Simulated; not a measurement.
# Structure of As₂S₃

Orpiment (As₂S₃) (space group P2₁/c, No. 14); a = 3.930 Å, b = 9.188 Å, c = 12.083 Å and β = 108.5°. Cell and atoms were relaxed with LDA.

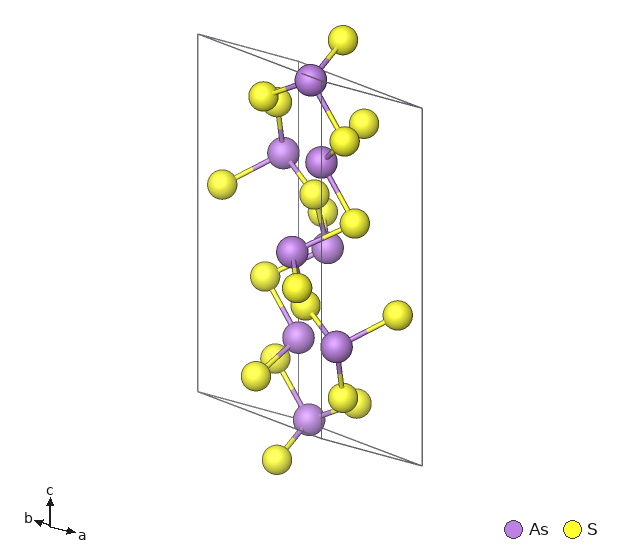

The frame is the conventional cell. Atoms beyond the cell are drawn where they complete the neighbours of those inside.

Each As has three S neighbours, 2.25–2.32 Å away. Each S is bound to two As. The bonds drawn link the atoms into layers; none run from one layer to the next.

The conventional cell holds 4 formula units in 413.9 Å³, which makes a density of 3.95 g/cm³.

Measured cost: 3.5 s on 1 × NVIDIA GB200 (shared by up to 2 runs) with 16 threads of Arm Neoverse V2, shared host (cell relaxation, LDA, As2S3, 20 atoms, k-mesh 8×4×2, cutoff 420 eV).
